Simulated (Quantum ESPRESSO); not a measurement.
**Si (3C polytype, cell built by hand): band edges, effective masses and transport**

Aim: where do the bands of Si (3C polytype, cell built by hand) have their extrema, how heavy are electrons and holes, and what Seebeck coefficient follows?

Method: DFT PBEsol, scalar-relativistic, plane waves, GBRV ultrasoft pseudopotentials, in Quantum ESPRESSO 7.5.

**What experiment says.**

“Enhanced near-infrared absorber: two-step fabricated structured black silicon and its device application” (2018, pmc:6179974) reports for Si, diamond cubic, by absorptance spectroscopy with Tauc analysis (unstructured n-type silicon wafer, reference for black silicon, 300 K): band gap (indirect optical gap from Tauc plot of Kubelka-Munk function) 1.12 eV [Extrapolated Tauc tangent of Kubelka-Munk function at room temperature; phonon-assisted …].

Most raw output is cut from this account.

**1. Set-up**

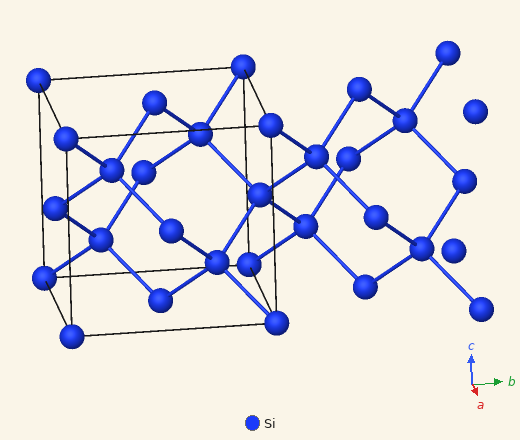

Start, viewed slightly off an axis; silicon blue. 1×2×1 cells are drawn. This picture shows the conventional cell, with its axes. Bonds to atoms that aren't drawn are left out. Some periodic images of atoms are drawn too.

**2. A first look on a coarse mesh**

A cheap first run: it tells metal from semiconductor and sets the mesh and the occupations of what follows.

The input, probe.in:

```
&control
   calculation = 'scf'
   prefix = 'x'
   outdir = './tmp'
   pseudo_dir = './pseudo'
   tprnfor = .true.
   tstress = .true.
   verbosity = 'high'
/
&system
   ibrav = 0
   nat = 2
   ntyp = 1
   ecutwfc = 40.0
   ecutrho = 240.0
   occupations = 'smearing'
   smearing = 'gaussian'
   degauss = 0.01
/
&electrons
   conv_thr = 1.0d-07
   mixing_beta = 0.7
   electron_maxstep = 100
/
ATOMIC_SPECIES
 Si     28.0850  Si.upf
CELL_PARAMETERS angstrom
     0.000000000    2.715290000    2.715290000
     2.715290000    0.000000000    2.715290000
     2.715290000    2.715290000    0.000000000
ATOMIC_POSITIONS crystal
 Si     0.750000000   0.750000000   0.750000000
 Si     0.500000000   0.500000000   0.500000000
K_POINTS automatic
 6 6 6 0 0 0
```

On the command line:

```sh
> OMP_NUM_THREADS=1 mpirun -n 4 pw.x -nk 4 -in probe.in > probe.out
```

The job ended after 3.6 s (4 MPI ranks of Intel Xeon at 2.70GHz, shared host; peak memory 0.08 GiB; 12 s of CPU time).

This step gave:

| Quantity | Value |
| --- | --- |
| free energy | -260.1152 eV |
| energy per atom | -130.0576 eV |
| volume per atom | 20.02 Å³ |
| pressure | 0.154 GPa |
| gap on the ground-state mesh | 0.5936 eV |

The cell starts near rest (0.2 GPa), and the mesh shows a gap of 0.59 eV.

**3. Relaxation**

Gaps and masses hang on the geometry, which is therefore relaxed at this level first.

The input, relax.in:

```
&control
   calculation = 'vc-relax'
   prefix = 'x'
   outdir = './tmp'
   pseudo_dir = './pseudo'
   tprnfor = .true.
   tstress = .true.
   forc_conv_thr = 2.0d-05
   etot_conv_thr = 1.0d-07
   nstep = 40
/
&system
   ibrav = 0
   nat = 2
   ntyp = 1
   ecutwfc = 40.0
   ecutrho = 240.0
   occupations = 'fixed'
   nbnd = 6
/
&electrons
   conv_thr = 1.0d-11
   mixing_beta = 0.7
   electron_maxstep = 100
/
&ions
/
&cell
   press_conv_thr = 0.1
/
ATOMIC_SPECIES
 Si     28.0850  Si.upf
CELL_PARAMETERS angstrom
     0.000000000    2.715290000    2.715290000
     2.715290000    0.000000000    2.715290000
     2.715290000    2.715290000    0.000000000
ATOMIC_POSITIONS crystal
 Si     0.750000000   0.750000000   0.750000000
 Si     0.500000000   0.500000000   0.500000000
K_POINTS automatic
 10 10 10 0 0 0
```

On the command line:

```sh
> OMP_NUM_THREADS=1 mpirun -n 4 pw.x -nk 4 -in relax.in > relax.out
```

Wall time 11 s (4 MPI ranks); peak memory 0.08 GiB; 43 s of CPU time.

Little changed from the start: no atom moved by 0.005 Å and no cell edge by 0.1 %.

Numbers from this step:

| Property | Result |
| --- | --- |
| free energy | -260.1401 eV |
| energy per atom | -130.0701 eV |
| volume per atom | 20.04 Å³ |
| pressure | 0 GPa |
| gap on the ground-state mesh | 0.4761 eV |

**4. Ground state**

The self-consistent density of the unstrained cell, on which its band runs build.

The input, scf.in:

```
&control
   calculation = 'scf'
   prefix = 'x'
   outdir = './tmp'
   pseudo_dir = './pseudo'
   tprnfor = .true.
   tstress = .true.
/
&system
   ibrav = 0
   nat = 2
   ntyp = 1
   ecutwfc = 40.0
   ecutrho = 240.0
   occupations = 'fixed'
   nbnd = 6
/
&electrons
   conv_thr = 1.0d-12
   mixing_beta = 0.7
   electron_maxstep = 100
/
ATOMIC_SPECIES
 Si     28.0850  Si.upf
CELL_PARAMETERS angstrom
     0.000000000    2.716060256    2.716060256
     2.716060256    0.000000000    2.716060256
     2.716060256    2.716060256    0.000000000
ATOMIC_POSITIONS crystal
 Si     0.750000000   0.750000000   0.750000000
 Si     0.500000000   0.500000000   0.500000000
K_POINTS automatic
 10 10 10 0 0 0
```

On the command line:

```sh
> OMP_NUM_THREADS=1 mpirun -n 4 pw.x -nk 4 -in scf.in > scf.out
```

Run time: 3.9 s. Hardware: 4 MPI ranks; peak memory 0.08 GiB.

At this level the gap is 0.48 eV on the k-mesh of the self-consistent run, which can miss the band edges.

**5. Bands over the whole zone**

A mesh of 18×18×18 points at fixed density shows where the extrema lie and feeds the interpolation.

The input, nscf.in:

```
&control
  verbosity = 'high'
   calculation = 'nscf'
   prefix = 'x'
   outdir = './tmp'
   pseudo_dir = './pseudo'
/
&system
  nbnd = 12
   ibrav = 0
   nat = 2
   ntyp = 1
   ecutwfc = 40.0
   ecutrho = 240.0
   occupations = 'fixed'
/
&electrons
  diago_full_acc = .true.
  diago_thr_init = 1.0d-9
   conv_thr = 1.0d-12
   mixing_beta = 0.7
   electron_maxstep = 100
/
ATOMIC_SPECIES
 Si     28.0850  Si.upf
CELL_PARAMETERS angstrom
     0.000000000    2.716060256    2.716060256
     2.716060256    0.000000000    2.716060256
     2.716060256    2.716060256    0.000000000
ATOMIC_POSITIONS crystal
 Si     0.750000000   0.750000000   0.750000000
 Si     0.500000000   0.500000000   0.500000000
K_POINTS automatic
 18 18 18 0 0 0
```

On the command line:

```sh
> OMP_NUM_THREADS=1 mpirun -n 4 pw.x -nk 4 -in nscf.in > nscf.out
```

Wall time 9.3 s (4 MPI ranks); peak memory 0.08 GiB; 36 s of CPU time.

This step gave:

- gap on the band mesh: 0.4761 eV

**6. Bands along a path**

Eigenvalues along a path through the zone show the dispersion between the points of the mesh.

A path through the symmetry points, for the eye.

bands.in, as its differences from nscf.in of step 5:

```diff
@@ -2,3 +2,3 @@
   verbosity = 'high'
-   calculation = 'nscf'
+   calculation = 'bands'
    prefix = 'x'
@@ -32,3 +32,12 @@
  Si     0.500000000   0.500000000   0.500000000
-K_POINTS automatic
- 18 18 18 0 0 0
+K_POINTS crystal
+ 50
+   0.000000000  0.000000000  0.000000000 1
+   0.062500000  0.000000000  0.062500000 1
+   0.125000000  0.000000000  0.125000000 1
+   0.187500000  0.000000000  0.187500000 1
+   0.250000000  0.000000000  0.250000000 1
+   0.312500000  0.000000000  0.312500000 1
+   0.375000000  0.000000000  0.375000000 1
+   0.437500000  0.000000000  0.437500000 1
+      [... 42 more points cut here ...]
```

On the command line:

```sh
> OMP_NUM_THREADS=1 mpirun -n 4 pw.x -nk 4 -in bands.in > bands.out
```

Wall time 3.7 s (4 MPI ranks); peak memory 0.08 GiB.

Electronic bands along the path, in eV, zero at the Fermi or highest occupied level of the dense run; v1 is the highest filled band, c1 the lowest empty one:

```
    point     v3     v2     v1    c1    c2     c3     c4
        Γ   0.00   0.00   0.00  2.52  2.52   2.52   3.30
        X  -7.83  -2.87  -2.87  0.60  0.60  10.05  10.05
        U  -7.24  -4.36  -2.44  1.10  4.05   7.42   7.95
jump to K  -7.24  -4.36  -2.44  1.10  4.05   7.42   7.95
        Γ   0.00   0.00   0.00  2.52  2.52   2.52   3.30
        L  -7.01  -1.20  -1.20  1.46  3.28   3.28   7.52
        W  -7.66  -3.90  -3.90  4.18  4.18   4.94   4.94
        X  -7.83  -2.87  -2.87  0.60  0.60  10.05  10.05
```

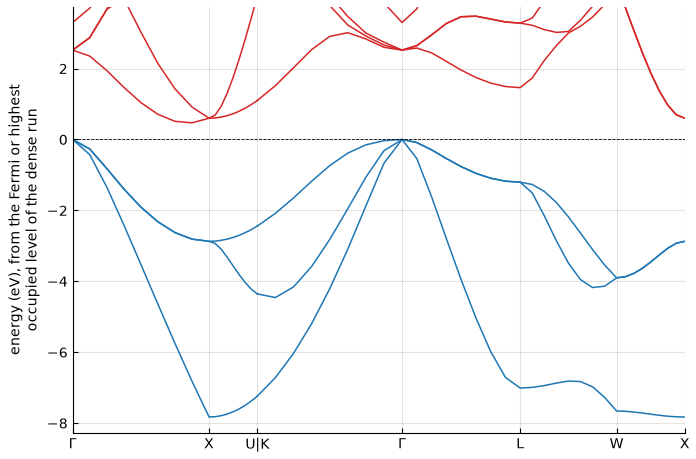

Electronic bands along the path; lines of filled and empty bands in two colours.

The path shows an indirect gap of 0.47 eV (valence top at Γ, conduction bottom between Γ and X). The least direct gap is 2.52 eV.

**7. Search between mesh points**

An extremum need not lie on a mesh point. Small steps around each candidate give slope and curvature, and a Newton step moves towards the true extremum.

The input, bands.in:

```
&control
  verbosity = 'high'
   calculation = 'bands'
   prefix = 'x'
   outdir = './tmp'
   pseudo_dir = './pseudo'
/
&system
  nbnd = 12
   ibrav = 0
   nat = 2
   ntyp = 1
   ecutwfc = 40.0
   ecutrho = 240.0
   occupations = 'fixed'
/
&electrons
  diago_full_acc = .true.
  diago_thr_init = 1.0d-9
   conv_thr = 1.0d-12
   mixing_beta = 0.7
   electron_maxstep = 100
/
ATOMIC_SPECIES
 Si     28.0850  Si.upf
CELL_PARAMETERS angstrom
     0.000000000    2.716060256    2.716060256
     2.716060256    0.000000000    2.716060256
     2.716060256    2.716060256    0.000000000
ATOMIC_POSITIONS crystal
 Si     0.750000000   0.750000000   0.750000000
 Si     0.500000000   0.500000000   0.500000000
K_POINTS crystal
 19
   0.000000000  0.444444444  0.444444444 1
   0.000000000  0.468500706  0.468500706 1
   0.024056261  0.444444444  0.468500706 1
   0.024056261  0.468500706  0.444444444 1
   0.017010345  0.461454790  0.478465135 1
  -0.017010345  0.461454790  0.444444444 1
   0.017010345  0.478465135  0.461454790 1
  -0.017010345  0.444444444  0.461454790 1
   0.034020691  0.461454790  0.461454790 1
   0.000000000  0.427434099  0.461454790 1
   0.000000000  0.420388183  0.420388183 1
  -0.024056261  0.444444444  0.420388183 1
  -0.024056261  0.420388183  0.444444444 1
  -0.017010345  0.427434099  0.410423754 1
   0.017010345  0.427434099  0.444444444 1
  -0.017010345  0.410423754  0.427434099 1
   0.017010345  0.444444444  0.427434099 1
  -0.034020691  0.427434099  0.427434099 1
   0.000000000  0.461454790  0.427434099 1
```

Run time: 2.7 s. Hardware: 4 MPI ranks; peak memory 0.08 GiB; 9.3 s of CPU time.

**8. Locating the extrema**

The input, bands.in:

```
&control
  verbosity = 'high'
   calculation = 'bands'
   prefix = 'x'
   outdir = './tmp'
   pseudo_dir = './pseudo'
/
&system
  nbnd = 12
   ibrav = 0
   nat = 2
   ntyp = 1
   ecutwfc = 40.0
   ecutrho = 240.0
   occupations = 'fixed'
/
&electrons
  diago_full_acc = .true.
  diago_thr_init = 1.0d-9
   conv_thr = 1.0d-12
   mixing_beta = 0.7
   electron_maxstep = 100
/
ATOMIC_SPECIES
 Si     28.0850  Si.upf
CELL_PARAMETERS angstrom
     0.000000000    2.716060256    2.716060256
     2.716060256    0.000000000    2.716060256
     2.716060256    2.716060256    0.000000000
ATOMIC_POSITIONS crystal
 Si     0.750000000   0.750000000   0.750000000
 Si     0.500000000   0.500000000   0.500000000
K_POINTS crystal
 19
   0.000000000  0.425271626  0.425271626 1
   0.000000000  0.433290379  0.433290379 1
   0.008018754  0.425271626  0.433290379 1
   0.008018754  0.433290379  0.425271626 1
   0.005670115  0.430941741  0.436611856 1
  -0.005670115  0.430941741  0.425271626 1
   0.005670115  0.436611856  0.430941741 1
  -0.005670115  0.425271626  0.430941741 1
   0.011340230  0.430941741  0.430941741 1
   0.000000000  0.419601511  0.430941741 1
   0.000000000  0.417252872  0.417252872 1
  -0.008018754  0.425271626  0.417252872 1
  -0.008018754  0.417252872  0.425271626 1
  -0.005670115  0.419601511  0.413931395 1
   0.005670115  0.419601511  0.425271626 1
  -0.005670115  0.413931395  0.419601511 1
   0.005670115  0.425271626  0.419601511 1
  -0.011340230  0.419601511  0.419601511 1
   0.000000000  0.430941741  0.419601511 1
```

Run time: 2.6 s. Hardware: 4 MPI ranks; peak memory 0.08 GiB; 8.9 s of CPU time.

**9. Curvature at the band edges**

Central differences along 13 directions give the curvature at each extremum. Two step lengths are used, which the caption names.

The input, bands.in:

```
&control
  verbosity = 'high'
   calculation = 'bands'
   prefix = 'x'
   outdir = './tmp'
   pseudo_dir = './pseudo'
/
&system
  nbnd = 12
   ibrav = 0
   nat = 2
   ntyp = 1
   ecutwfc = 40.0
   ecutrho = 240.0
   occupations = 'fixed'
/
&electrons
  diago_full_acc = .true.
  diago_thr_init = 1.0d-9
   conv_thr = 1.0d-12
   mixing_beta = 0.7
   electron_maxstep = 100
/
ATOMIC_SPECIES
 Si     28.0850  Si.upf
CELL_PARAMETERS angstrom
     0.000000000    2.716060256    2.716060256
     2.716060256    0.000000000    2.716060256
     2.716060256    2.716060256    0.000000000
ATOMIC_POSITIONS crystal
 Si     0.750000000   0.750000000   0.750000000
 Si     0.500000000   0.500000000   0.500000000
K_POINTS crystal
 159
   0.000000000  0.422441545  0.422441545 1
   0.000000000  0.439732522  0.439732522 1
   0.017290977  0.422441545  0.439732522 1
   0.017290977  0.439732522  0.422441545 1
   0.012226567  0.434668112  0.446894679 1
  -0.012226567  0.434668112  0.422441545 1
   0.012226567  0.446894679  0.434668112 1
  -0.012226567  0.422441545  0.434668112 1
      [... 151 more points cut here ...]
```

Run time: 8.2 s. Hardware: 4 MPI ranks; peak memory 0.08 GiB.

This step gave:

| Item | Value |
| --- | --- |
| gap | 0.4655 eV |
| least direct gap at the extrema | 2.521 eV |

Principal masses from central differences at 0.008 and 0.03 1/Å; none where several bands meet, where no mass tensor could be fitted or where the gap at the point is too small for a parabola; 0.04 and 0.08 1/Å away from Γ, extrapolated to zero step, since the plane-wave count jumps with k. Band extrema:

```
      band     point  k1      k2      k3  valleys in the zone  degeneracy  E - E_VBM (eV)  direct gap there (eV)  m1 (m_e)  m2 (m_e)  m3 (m_e)  DOS mass of one valley (m_e)  conductivity mass (m_e)  non-parabolicity (1/eV)
conduction  Γ-X 0.84   0  0.4224  0.4224                    6           1          0.4655                  3.242     0.189     0.189     0.941                         0.323                    0.258                        -
conduction         L   0       0     0.5                    4           1           1.462                  2.666     0.125     0.125      1.82                         0.306                    0.182                        -
   valence         Γ   0       0       0                    1           3               0                  2.521         -         -         -                             -                        -                        -
```

Cartesian directions of the cell. Directional masses, by row:

```csv
band,point,branch from the edge,offset from the edge (eV),m along 100 (m_e),m along 010 (m_e),m along 001 (m_e),m along 110 (m_e),m along 101 (m_e),m along 011 (m_e),m along 111 (m_e)
conduction,Γ-X 0.84,1,0,0.947,0.189,0.189,0.315,0.315,0.189,0.257
conduction,L,1,0,0.182,0.182,0.182,0.331,0.126,0.126,0.14
valence,Γ,1,0,0.26,0.26,0.26,2.7,2.7,2.7,0.656
valence,Γ,2,0,0.26,0.26,0.26,0.26,0.26,0.26,0.656
valence,Γ,3,0,0.166,0.166,0.166,0.105,0.105,0.105,0.0936
```

The band alignment (eV, zero at the valence-band maximum):

```csv
,energy (eV)
conduction Γ-X 0.84,0.47
conduction L,1.46
valence Γ,0.00
valence Γ,0.00
valence Γ,0.00
```

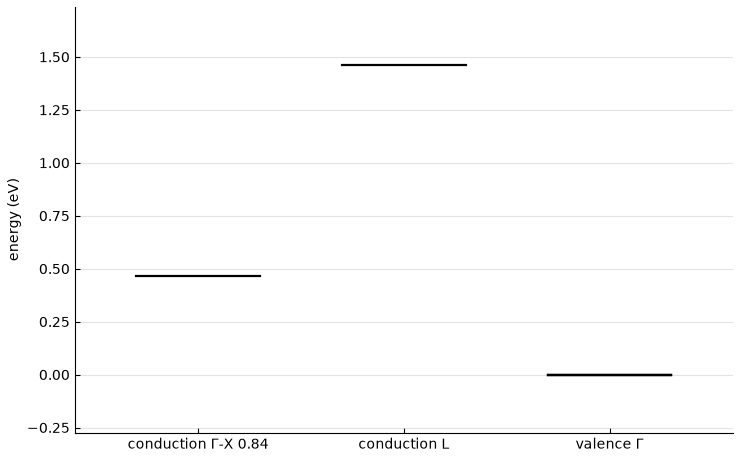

Band alignment.

The refined gap is 0.466 eV, 11 meV under the value on the ground-state mesh, which misses an extremum. The valence top is threefold here, which spin–orbit coupling would split.

[end of part 1 of 2]

[Launcher and loader lines and one remark on files are left out of these logs.]

[Logs are printed without paths, hosts, clocks, repeated set-up lines and the standing remarks that a program may print on its own settings, such as how far it seeks lower states.]

[Hosts, paths, dates, database ids (printed as entryN), source tags and the programs' standing remarks are cut or masked in the printed files.]
